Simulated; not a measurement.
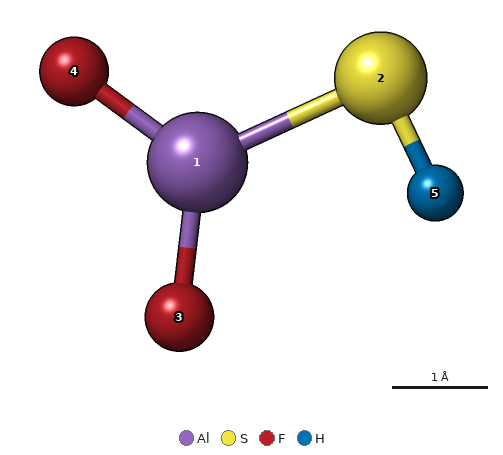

Figure 1. The structure as given in the input (ball-and-stick view, seen at a tilt; atoms are numbered from 1 in the order of the input). Sticks mark near contacts. Bond lengths as drawn: Al–F 1.64 Å, Al–S 2.15 Å and H–S 1.35 Å.

Run report: AlHSF₂, single-point calculation

- system: AlHSF₂
- method: RKS B3LYP-D4/def2-TZVPP

The geometry comes from this level: PBE0-D4/def2-TZVP.

### Log
```
Functional definition: B3LYP
  name "B3LYP"
  cite "Stephens, Devlin, Chabalowski & Frisch, J. Phys. Chem. 98, 11623 (1994) doi:10.1021/j100096a001"
  cite "Becke, Phys. Rev. A 38, 3098 (1988) doi:10.1103/PhysRevA.38.3098"
  cite "Lee, Yang & Parr, Phys. Rev. B 37, 785 (1988) doi:10.1103/PhysRevB.37.785"
  cite "Vosko, Wilk & Nusair, Can. J. Phys. 58, 1200 (1980) doi:10.1139/p80-159"
  parameter a0 = 0.2
  parameter ax = 0.72
  parameter ac = 0.81
  exchange = (1 - a0 - ax)*slater_x + ax*b88_x + a0*exact_x
  correlation = (1 - ac)*vwn_rpa_c + ac*lyp_c
960 factors; their error is unknown
mean field evaluation 1: about -22887.2164 eV, gradient 5.7e1 eV
mean field evaluation 2: about -22876.8318 eV, gradient 1.0e2 eV
mean field evaluation 4: about -22891.9773 eV, gradient 2.4e0 eV
mean field evaluation 8: about -22891.9916 eV, gradient 3.0e-2 eV
mean field evaluation 16: about -22892.0213 eV, gradient 5.9e-5 eV
mean field -22892.02134958 eV, -841.2662678279 hartree, gradient 5.9e-5 eV, S^2 0.000000; 0 other end points of the search recorded, 0 dependent functions left out
reference -22892.02157258 eV, -841.2662760228 hartree; 24, 24 occupied and 136, 136 virtual orbitals, 960 factors
Total energy: -22892.17984507 eV, -841.2720924294 hartree
```

This output came from the following input.

### Input file
```yaml
crystal:
  periodic: [false, false, false]
  atoms:
    - {symbol: Al, position_ang: [-0.498099, 0.210188, -1.422300]}
    - {symbol: S, position_ang: [0.516598, 1.981852, -2.105142]}
    - {symbol: F, position_ang: [0.292884, -1.217975, -1.295142]}
    - {symbol: F, position_ang: [-2.082287, 0.285097, -1.023259]}
    - {symbol: H, position_ang: [1.672543, 1.308316, -2.250902]}
basis:
  gaussian: {orbitals: def2-TZVPP}
hamiltonian: {xc: {name: B3LYP}, dispersion: d4}
```

Launched with:
```bash
dft run in.yaml --threads 8 --pin off --events-out ev --progress --plain --max-ram 19148MiB
```

### Key numbers

| quantity | value |
| --- | --- |
| outcome | converged |
| total energy | −22892.1798 eV |
| mean-field energy | −22892.0216 eV |
| dispersion energy | −0.1583 eV |
| SCF solution under orbital rotations | stable |
| hardware | 8 threads of Intel Xeon @ 2.50GHz, 54 GiB of memory available, shared host |
| wall time | 0.95 s (CPU time 5.4 s) |
| peak memory | 0.54 GiB |
